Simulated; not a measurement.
**MoCl$_{4}$O: molecular dynamics (part 1 of 2)**

System: MoCl$_{4}$O.
Method: RKS r2SCAN/def2-SVP.

The geometry comes from this level: PBE0-D4/def2-TZVP. Figures and captions count atoms from 1; the log counts them from 0 in places.

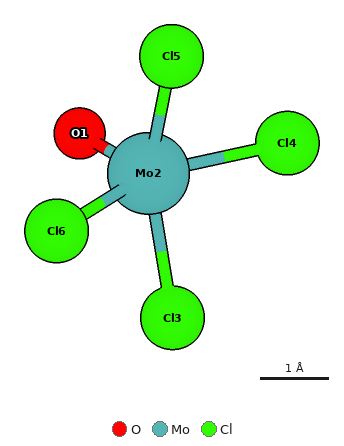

The starting structure (ball-and-stick view, seen at a tilt; atoms are numbered from 1 in the order of the input). Sticks mark near contacts.

The input
```yaml
crystal:
  periodic: [false, false, false]
  atoms:
    - {symbol: O, position_ang: [-1.713168, -0.204227, 0.140107]}
    - {symbol: Mo, position_ang: [-0.092397, -0.021864, 0.000839]}
    - {symbol: Cl, position_ang: [0.748105, -1.046487, 1.852821]}
    - {symbol: Cl, position_ang: [0.580403, -1.865138, -1.155062]}
    - {symbol: Cl, position_ang: [0.176987, 1.127635, -1.946523]}
    - {symbol: Cl, position_ang: [0.342069, 1.945982, 1.061620]}
basis:
  gaussian: {orbitals: def2-SVP}
hamiltonian: {xc: {name: r2SCAN}}
md: {timestep: 1 fs, n_steps: 50, ensemble: nvt_nose_hoover, temperature: 1000, initial_velocities: maxwell_boltzmann, seed: 308}
```

Machine: 4 threads of Intel Xeon, 15 GiB of memory available, shared host.

Command:
```bash
dft run in.yaml --threads 4 --pin off --events-out ev --progress --plain --max-ram 11315MiB
```

The program's output
```
Functional definition: r2SCAN
  name "r2SCAN"
  cite "Furness, Kaplan, Ning, Perdew & Sun, J. Phys. Chem. Lett. 11, 8208 (2020) doi:10.1021/acs.jpclett.0c02405"
  cite "Furness, Kaplan, Ning, Perdew & Sun, J. Phys. Chem. Lett. 11, 9248 (2020) doi:10.1021/acs.jpclett.0c03077"
  parent r2scan
  parameter k0 = 0.174
  parameter k1 = 0.065
  parameter a1 = 4.9479
  exchange = r2scan_x(k0 = k0, k1 = k1, a1 = a1)
  correlation = r2scan_c
1226 factors; their error is unknown
mean field evaluation 1: about -53971.4965 eV, gradient 6.5e1 eV
mean field evaluation 2: about -53754.6027 eV, gradient 2.6e2 eV
mean field evaluation 4: about -53978.7348 eV, gradient 1.6e1 eV
mean field evaluation 8: about -53979.3429 eV, gradient 7.9e-2 eV
mean field evaluation 16: about -53979.2736 eV, gradient 9.2e-4 eV
mean field -53979.27363280 eV, -1983.7017175396 hartree, gradient 8.0e-6 eV, S^2 0.000000; 0 other end points of the search recorded, 0 dependent functions left out
the calculation of the forces begins
reference -53979.27365771 eV, -1983.7017184552 hartree; 45, 45 occupied and 72, 72 virtual orbitals, 1226 factors
md step     0: t =     0.00 fs  T =  1000.0 K  F+E_penalty+E_count = -53979.27363280 eV  E_kin = 0.517040 eV  conserved = -53978.75659280 eV  (33 SCF iters)
these checks for a lower state are left out or cut short: starts, cluster_reference, orbital_swaps, neighbouring_geometries, increment
1226 factors; their error is unknown
mean field -53979.27689508 eV, -1983.7018374261 hartree, gradient 1.5e-5 eV, S^2 0.000000; 0 other end points of the search recorded, 0 dependent functions left out
the calculation of the forces begins
reference -53979.27692000 eV, -1983.7018383422 hartree; 45, 45 occupied and 72, 72 virtual orbitals, 1226 factors
md step     1: t =     1.00 fs  T =  1006.2 K  F+E_penalty+E_count = -53979.27689508 eV  E_kin = 0.520254 eV  conserved = -53978.75664096 eV  (34 SCF iters)
[... from here on the SCF iterations and repeated set-up lines of each step are left out, up to the last step ...]
md step     2: t =     2.00 fs  T =  1005.2 K  F+E_penalty+E_count = -53979.27639200 eV  E_kin = 0.519735 eV  conserved = -53978.75665638 eV  (34 SCF iters)
md step     3: t =     3.00 fs  T =   996.5 K  F+E_penalty+E_count = -53979.27185354 eV  E_kin = 0.515214 eV  conserved = -53978.75663804 eV  (34 SCF iters)
md step     4: t =     4.00 fs  T =   980.5 K  F+E_penalty+E_count = -53979.26353701 eV  E_kin = 0.506943 eV  conserved = -53978.75659146 eV  (34 SCF iters)
md step     5: t =     5.00 fs  T =   958.6 K  F+E_penalty+E_count = -53979.25214921 eV  E_kin = 0.495623 eV  conserved = -53978.75652559 eV  (34 SCF iters)
md step     6: t =     6.00 fs  T =   932.7 K  F+E_penalty+E_count = -53979.23871108 eV  E_kin = 0.482265 eV  conserved = -53978.75645057 eV  (34 SCF iters)
md step     7: t =     7.00 fs  T =   905.2 K  F+E_penalty+E_count = -53979.22439660 eV  E_kin = 0.468036 eV  conserved = -53978.75637648 eV  (34 SCF iters)
md step     8: t =     8.00 fs  T =   878.3 K  F+E_penalty+E_count = -53979.21037310 eV  E_kin = 0.454097 eV  conserved = -53978.75631206 eV  (34 SCF iters)
md step     9: t =     9.00 fs  T =   853.8 K  F+E_penalty+E_count = -53979.19766155 eV  E_kin = 0.441465 eV  conserved = -53978.75626382 eV  (34 SCF iters)
md step    10: t =    10.00 fs  T =   833.4 K  F+E_penalty+E_count = -53979.18702717 eV  E_kin = 0.430900 eV  conserved = -53978.75623644 eV  (34 SCF iters)
md step    11: t =    11.00 fs  T =   817.8 K  F+E_penalty+E_count = -53979.17890388 eV  E_kin = 0.422837 eV  conserved = -53978.75623222 eV  (34 SCF iters)
md step    12: t =    12.00 fs  T =   807.2 K  F+E_penalty+E_count = -53979.17335614 eV  E_kin = 0.417340 eV  conserved = -53978.75625121 eV  (34 SCF iters)
md step    13: t =    13.00 fs  T =   800.9 K  F+E_penalty+E_count = -53979.17007717 eV  E_kin = 0.414106 eV  conserved = -53978.75629151 eV  (35 SCF iters)
md step    14: t =    14.00 fs  T =   797.8 K  F+E_penalty+E_count = -53979.16842233 eV  E_kin = 0.412496 eV  conserved = -53978.75634888 eV  (35 SCF iters)
md step    15: t =    15.00 fs  T =   796.1 K  F+E_penalty+E_count = -53979.16747875 eV  E_kin = 0.411602 eV  conserved = -53978.75641696 eV  (34 SCF iters)
md step    16: t =    16.00 fs  T =   793.7 K  F+E_penalty+E_count = -53979.16617023 eV  E_kin = 0.410358 eV  conserved = -53978.75648710 eV  (35 SCF iters)
md step    17: t =    17.00 fs  T =   788.5 K  F+E_penalty+E_count = -53979.16339503 eV  E_kin = 0.407672 eV  conserved = -53978.75654959 eV  (35 SCF iters)
md step    18: t =    18.00 fs  T =   778.6 K  F+E_penalty+E_count = -53979.15818430 eV  E_kin = 0.402584 eV  conserved = -53978.75659407 eV  (35 SCF iters)
md step    19: t =    19.00 fs  T =   762.9 K  F+E_penalty+E_count = -53979.14986571 eV  E_kin = 0.394431 eV  conserved = -53978.75661094 eV  (37 SCF iters)
md step    20: t =    20.00 fs  T =   740.7 K  F+E_penalty+E_count = -53979.13820760 eV  E_kin = 0.382986 eV  conserved = -53978.75659402 eV  (34 SCF iters)
md step    21: t =    21.00 fs  T =   712.8 K  F+E_penalty+E_count = -53979.12350926 eV  E_kin = 0.368549 eV  conserved = -53978.75654339 eV  (34 SCF iters)
md step    22: t =    22.00 fs  T =   680.7 K  F+E_penalty+E_count = -53979.10660249 eV  E_kin = 0.351943 eV  conserved = -53978.75646478 eV  (36 SCF iters)
md step    23: t =    23.00 fs  T =   646.8 K  F+E_penalty+E_count = -53979.08875205 eV  E_kin = 0.334420 eV  conserved = -53978.75637239 eV  (35 SCF iters)
md step    24: t =    24.00 fs  T =   614.0 K  F+E_penalty+E_count = -53979.07144346 eV  E_kin = 0.317448 eV  conserved = -53978.75628210 eV  (36 SCF iters)
md step    25: t =    25.00 fs  T =   584.9 K  F+E_penalty+E_count = -53979.05610808 eV  E_kin = 0.302440 eV  conserved = -53978.75621337 eV  (36 SCF iters)
md step    26: t =    26.00 fs  T =   561.8 K  F+E_penalty+E_count = -53979.04382610 eV  E_kin = 0.290462 eV  conserved = -53978.75618193 eV  (36 SCF iters)
md step    27: t =    27.00 fs  T =   545.4 K  F+E_penalty+E_count = -53979.03509139 eV  E_kin = 0.282003 eV  conserved = -53978.75619462 eV  (36 SCF iters)
md step    28: t =    28.00 fs  T =   535.5 K  F+E_penalty+E_count = -53979.02970366 eV  E_kin = 0.276870 eV  conserved = -53978.75624843 eV  (36 SCF iters)
md step    29: t =    29.00 fs  T =   530.4 K  F+E_penalty+E_count = -53979.02681566 eV  E_kin = 0.274231 eV  conserved = -53978.75633037 eV  (36 SCF iters)
md step    30: t =    30.00 fs  T =   527.6 K  F+E_penalty+E_count = -53979.02512654 eV  E_kin = 0.272804 eV  conserved = -53978.75642273 eV  (36 SCF iters)
md step    31: t =    31.00 fs  T =   524.4 K  F+E_penalty+E_count = -53979.02316085 eV  E_kin = 0.271136 eV  conserved = -53978.75650535 eV  (36 SCF iters)
md step    32: t =    32.00 fs  T =   518.1 K  F+E_penalty+E_count = -53979.01957029 eV  E_kin = 0.267889 eV  conserved = -53978.75656481 eV  (36 SCF iters)
md step    33: t =    33.00 fs  T =   506.9 K  F+E_penalty+E_count = -53979.01337126 eV  E_kin = 0.262087 eV  conserved = -53978.75659115 eV  (36 SCF iters)
md step    34: t =    34.00 fs  T =   489.8 K  F+E_penalty+E_count = -53979.00409553 eV  E_kin = 0.253258 eV  conserved = -53978.75658277 eV  (36 SCF iters)
md step    35: t =    35.00 fs  T =   467.0 K  F+E_penalty+E_count = -53978.99182515 eV  E_kin = 0.241474 eV  conserved = -53978.75654348 eV  (36 SCF iters)
md step    36: t =    36.00 fs  T =   439.6 K  F+E_penalty+E_count = -53978.97713387 eV  E_kin = 0.227296 eV  conserved = -53978.75648152 eV  (36 SCF iters)
md step    37: t =    37.00 fs  T =   409.3 K  F+E_penalty+E_count = -53978.96096012 eV  E_kin = 0.211644 eV  conserved = -53978.75640764 eV  (36 SCF iters)
md step    38: t =    38.00 fs  T =   378.4 K  F+E_penalty+E_count = -53978.94444457 eV  E_kin = 0.195645 eV  conserved = -53978.75633228 eV  (37 SCF iters)
md step    39: t =    39.00 fs  T =   349.0 K  F+E_penalty+E_count = -53978.92876410 eV  E_kin = 0.180465 eV  conserved = -53978.75626477 eV  (37 SCF iters)
md step    40: t =    40.00 fs  T =   323.3 K  F+E_penalty+E_count = -53978.91498167 eV  E_kin = 0.167159 eV  conserved = -53978.75621246 eV  (61 SCF iters)
md step    41: t =    41.00 fs  T =   302.8 K  F+E_penalty+E_count = -53978.90392560 eV  E_kin = 0.156553 eV  conserved = -53978.75618061 eV  (37 SCF iters)
md step    42: t =    42.00 fs  T =   288.5 K  F+E_penalty+E_count = -53978.89610381 eV  E_kin = 0.149158 eV  conserved = -53978.75617224 eV  (37 SCF iters)
md step    43: t =    43.00 fs  T =   280.7 K  F+E_penalty+E_count = -53978.89165414 eV  E_kin = 0.145118 eV  conserved = -53978.75618756 eV  (37 SCF iters)
md step    44: t =    44.00 fs  T =   278.9 K  F+E_penalty+E_count = -53978.89033413 eV  E_kin = 0.144201 eV  conserved = -53978.75622529 eV  (37 SCF iters)
md step    45: t =    45.00 fs  T =   282.0 K  F+E_penalty+E_count = -53978.89154595 eV  E_kin = 0.145822 eV  conserved = -53978.75628153 eV  (37 SCF iters)
md step    46: t =    46.00 fs  T =   288.4 K  F+E_penalty+E_count = -53978.89440077 eV  E_kin = 0.149105 eV  conserved = -53978.75634966 eV  (37 SCF iters)
md step    47: t =    47.00 fs  T =   295.9 K  F+E_penalty+E_count = -53978.89782199 eV  E_kin = 0.152987 eV  conserved = -53978.75642132 eV  (37 SCF iters)
md step    48: t =    48.00 fs  T =   302.4 K  F+E_penalty+E_count = -53978.90068219 eV  E_kin = 0.156351 eV  conserved = -53978.75648645 eV  (37 SCF iters)
md step    49: t =    49.00 fs  T =   306.0 K  F+E_penalty+E_count = -53978.90196602 eV  E_kin = 0.158191 eV  conserved = -53978.75653367 eV  (36 SCF iters)
these checks for a lower state are left out or cut short: starts, cluster_reference, orbital_swaps, neighbouring_geometries, increment
1226 factors; their error is unknown
mean field -53978.90094360 eV, -1983.6880214642 hartree, gradient 1.9e-5 eV, S^2 0.000000; 0 other end points of the search recorded, 0 dependent functions left out
the calculation of the forces begins
reference -53978.90096798 eV, -1983.6880223601 hartree; 45, 45 occupied and 72, 72 virtual orbitals, 1226 factors
1226 factors; their error is unknown
mean field evaluation 448: about -53978.9009 eV, gradient 2.3e-3 eV
mean field -53978.90094360 eV, -1983.6880214642 hartree, gradient 2.2e-5 eV, S^2 0.000000; 2 other end points of the search recorded, 0 dependent functions left out
the calculation of the forces begins
reference -53978.90096798 eV, -1983.6880223601 hartree; 45, 45 occupied and 72, 72 virtual orbitals, 1226 factors
md step    50: t =    50.00 fs  T =   305.2 K  F+E_penalty+E_count = -53978.90094360 eV  E_kin = 0.157781 eV  conserved = -53978.75655306 eV  (57 SCF iters)
```

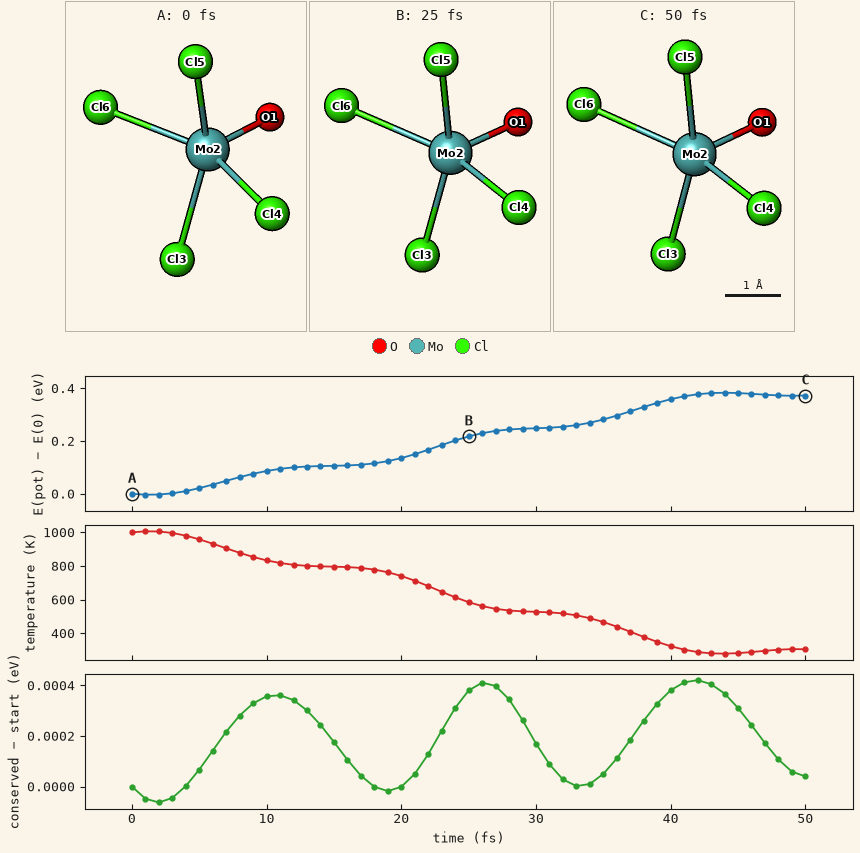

Frames of the molecular dynamics (ball-and-stick, seen at a tilt) above the curves, on which the letters mark them. The trajectory kept here has 51 frames over 50 fs. The temperature starts at 1000 K, ranges from 279 to 1006 K and averages 409 K over the second half. The potential energy ends 0.373 eV above its first value. The conserved quantity stays within 0.00048 eV. After an unweighted best fit of the last frame on the first, the root-mean-square displacement is 0.23 Å, and Cl3 has moved furthest (0.39 Å).

```
Total energy: -53978.90096798 eV, -1983.6880223601 hartree
Atom 0 at    -1.611519    -0.382259     0.114918 Å, force    -0.208729     0.355683     0.139920 eV/Å
Atom 1 at     0.001131    -0.083890     0.021262 Å, force    -0.278204     0.166889    -0.229789 eV/Å
Atom 2 at     0.524343    -0.974829     2.156053 Å, force     0.182289     0.056876    -1.170685 eV/Å
Atom 3 at     0.567340    -1.832411    -1.417076 Å, force     0.297335     0.266075     0.977956 eV/Å
Atom 4 at     0.001537     1.200219    -1.963443 Å, force     0.102021    -0.196540     0.433123 eV/Å
Atom 5 at     0.455323     2.017242     0.993413 Å, force    -0.094712    -0.648983    -0.150525 eV/Å
Dipole moment:     0.111211    -0.143208     0.023940 e Å
```

Trajectory as extended XYZ (Å, eV, eV/Å), 51 frames, from step=0 to step=50
```
6
Properties=species:S:1:pos:R:3:forces:R:3 step=0 time_fs=0.0 energy=-53979.27363 temperature=1000.0
O    -1.7132   -0.2042    0.1401   -1.0083  -0.1135   0.0867
Mo   -0.0924   -0.0219    0.0008    0.7151   0.0805  -0.0615
Cl    0.7481   -1.0465    1.8528    0.1380  -0.2380   0.4241
Cl    0.5804   -1.8651   -1.1551    0.1002  -0.4231  -0.2573
Cl    0.1770    1.1276   -1.9465    0.0087   0.2545  -0.4366
Cl    0.3421    1.9460    1.0616    0.0463   0.4396   0.2446
6
Properties=species:S:1:pos:R:3:forces:R:3 step=1 time_fs=1.0 energy=-53979.27690 temperature=1006.2
O    -1.7151   -0.2131    0.1365   -0.6006  -0.0446   0.0696
Mo   -0.0879   -0.0236    0.0023    0.2267   0.0705  -0.0694
Cl    0.7418   -1.0425    1.8581    0.1664  -0.2741   0.4335
Cl    0.5771   -1.8610   -1.1610    0.1411  -0.4618  -0.2457
Cl    0.1729    1.1276   -1.9465    0.0197   0.2655  -0.4262
Cl    0.3445    1.9465    1.0600    0.0466   0.4446   0.2382
6
Properties=species:S:1:pos:R:3:forces:R:3 step=2 time_fs=2.0 energy=-53979.27639 temperature=1005.2
O    -1.7174   -0.2219    0.1329   -0.1821   0.0283   0.0542
Mo   -0.0835   -0.0253    0.0037   -0.2695   0.0559  -0.0792
Cl    0.7355   -1.0386    1.8635    0.1933  -0.3080   0.4410
Cl    0.5739   -1.8569   -1.1670    0.1810  -0.4980  -0.2335
Cl    0.1689    1.1276   -1.9467    0.0305   0.2752  -0.4129
Cl    0.3470    1.9471    1.0585    0.0468   0.4466   0.2303
6
Properties=species:S:1:pos:R:3:forces:R:3 step=3 time_fs=3.0 energy=-53979.27185 temperature=996.5
O    -1.7198   -0.2308    0.1293    0.2276   0.1029   0.0419
Mo   -0.0790   -0.0270    0.0051   -0.7534   0.0389  -0.0921
Cl    0.7293   -1.0348    1.8691    0.2187  -0.3396   0.4467
Cl    0.5707   -1.8530   -1.1731    0.2196  -0.5317  -0.2204
Cl    0.1649    1.1276   -1.9469    0.0407   0.2836  -0.3972
Cl    0.3495    1.9479    1.0570    0.0467   0.4459   0.2211
6
Properties=species:S:1:pos:R:3:forces:R:3 step=4 time_fs=4.0 energy=-53979.26354 temperature=980.5
O    -1.7221   -0.2395    0.1258    0.6123   0.1768   0.0338
Mo   -0.0746   -0.0287    0.0065   -1.2079   0.0213  -0.1090
Cl    0.7231   -1.0310    1.8747    0.2423  -0.3688   0.4503
Cl    0.5676   -1.8492   -1.1792    0.2566  -0.5627  -0.2065
Cl    0.1608    1.1278   -1.9473    0.0504   0.2908  -0.3792
Cl    0.3519    1.9488    1.0556    0.0462   0.4425   0.2106
6
Properties=species:S:1:pos:R:3:forces:R:3 step=5 time_fs=5.0 energy=-53979.25215 temperature=958.6
O    -1.7240   -0.2482    0.1223    0.9590   0.2480   0.0305
Mo   -0.0704   -0.0304    0.0079   -1.6195   0.0049  -0.1302
Cl    0.7170   -1.0274    1.8805    0.2639  -0.3955   0.4518
Cl    0.5646   -1.8456   -1.1854    0.2920  -0.5909  -0.1918
Cl    0.1568    1.1280   -1.9477    0.0594   0.2969  -0.3593
Cl    0.3544    1.9498    1.0543    0.0451   0.4366   0.1991
6
Properties=species:S:1:pos:R:3:forces:R:3 step=6 time_fs=6.0 energy=-53979.23871 temperature=932.7
O    -1.7253   -0.2567    0.1188    1.2581   0.3149   0.0320
Mo   -0.0663   -0.0320    0.0093   -1.9779  -0.0092  -0.1556
Cl    0.7110   -1.0239    1.8864    0.2834  -0.4196   0.4509
Cl    0.5616   -1.8421   -1.1916    0.3254  -0.6162  -0.1762
Cl    0.1528    1.1283   -1.9483    0.0676   0.3019  -0.3376
Cl    0.3570    1.9509    1.0530    0.0434   0.4282   0.1866
6
Properties=species:S:1:pos:R:3:forces:R:3 step=7 time_fs=7.0 energy=-53979.22440 temperature=905.2
O    -1.7258   -0.2651    0.1153    1.5026   0.3759   0.0383
Mo   -0.0624   -0.0337    0.0107   -2.2760  -0.0193  -0.1850
Cl    0.7050   -1.0205    1.8925    0.3006  -0.4411   0.4475
Cl    0.5587   -1.8388   -1.1979    0.3568  -0.6387  -0.1597
Cl    0.1488    1.1287   -1.9489    0.0750   0.3058  -0.3145
Cl    0.3595    1.9521    1.0518    0.0410   0.4174   0.1734
6
Properties=species:S:1:pos:R:3:forces:R:3 step=8 time_fs=8.0 energy=-53979.21037 temperature=878.3
O    -1.7255   -0.2732    0.1119    1.6880   0.4298   0.0492
Mo   -0.0587   -0.0354    0.0120   -2.5090  -0.0246  -0.2180
Cl    0.6991   -1.0172    1.8986    0.3155  -0.4599   0.4415
Cl    0.5559   -1.8357   -1.2043    0.3863  -0.6582  -0.1422
Cl    0.1449    1.1292   -1.9496    0.0815   0.3086  -0.2901
Cl    0.3620    1.9535    1.0506    0.0377   0.4043   0.1595
6
Properties=species:S:1:pos:R:3:forces:R:3 step=9 time_fs=9.0 energy=-53979.19766 temperature=853.8
O    -1.7241   -0.2810    0.1084    1.8114   0.4757   0.0643
Mo   -0.0553   -0.0371    0.0134   -2.6740  -0.0240  -0.2538
Cl    0.6933   -1.0140    1.9049    0.3282  -0.4761   0.4329
Cl    0.5532   -1.8327   -1.2106    0.4137  -0.6749  -0.1238
Cl    0.1409    1.1298   -1.9504    0.0871   0.3104  -0.2647
Cl    0.3646    1.9549    1.0494    0.0336   0.3890   0.1452
6
Properties=species:S:1:pos:R:3:forces:R:3 step=10 time_fs=10.0 energy=-53979.18703 temperature=833.4
O    -1.7217   -0.2886    0.1050    1.8712   0.5126   0.0831
Mo   -0.0521   -0.0388    0.0147   -2.7692  -0.0170  -0.2919
Cl    0.6876   -1.0110    1.9113    0.3386  -0.4897   0.4214
Cl    0.5507   -1.8300   -1.2170    0.4391  -0.6886  -0.1045
Cl    0.1370    1.1304   -1.9513    0.0918   0.3111  -0.2384
Cl    0.3671    1.9565    1.0483    0.0286   0.3715   0.1304
6
Properties=species:S:1:pos:R:3:forces:R:3 step=11 time_fs=11.0 energy=-53979.17890 temperature=817.8
O    -1.7181   -0.2958    0.1017    1.8666   0.5400   0.1051
Mo   -0.0493   -0.0405    0.0159   -2.7942  -0.0029  -0.3317
Cl    0.6820   -1.0081    1.9178    0.3468  -0.5006   0.4070
Cl    0.5482   -1.8274   -1.2235    0.4624  -0.6995  -0.0842
Cl    0.1331    1.1312   -1.9522    0.0956   0.3109  -0.2115
Cl    0.3697    1.9582    1.0472    0.0227   0.3521   0.1153
6
Properties=species:S:1:pos:R:3:forces:R:3 step=12 time_fs=12.0 energy=-53979.17336 temperature=807.2
O    -1.7134   -0.3028    0.0984    1.7977   0.5572   0.1298
Mo   -0.0467   -0.0422    0.0172   -2.7487   0.0187  -0.3725
Cl    0.6765   -1.0053    1.9244    0.3528  -0.5089   0.3898
Cl    0.5459   -1.8250   -1.2299    0.4838  -0.7075  -0.0630
Cl    0.1293    1.1320   -1.9532    0.0986   0.3096  -0.1841
Cl    0.3723    1.9599    1.0462    0.0159   0.3308   0.1001
6
Properties=species:S:1:pos:R:3:forces:R:3 step=13 time_fs=13.0 energy=-53979.17008 temperature=800.9
O    -1.7076   -0.3094    0.0952    1.6650   0.5638   0.1567
Mo   -0.0444   -0.0439    0.0184   -2.6337   0.0483  -0.4137
Cl    0.6711   -1.0027    1.9311    0.3567  -0.5146   0.3696
Cl    0.5437   -1.8228   -1.2364    0.5031  -0.7126  -0.0409
Cl    0.1254    1.1329   -1.9543    0.1007   0.3074  -0.1565
Cl    0.3748    1.9618    1.0452    0.0083   0.3077   0.0848
```

Time and hardware: the run behind this (6 atoms in its input) took 91 s of wall time on 4 threads of Intel Xeon Platinum 8488C. The machine was shared, and the program was a development build.
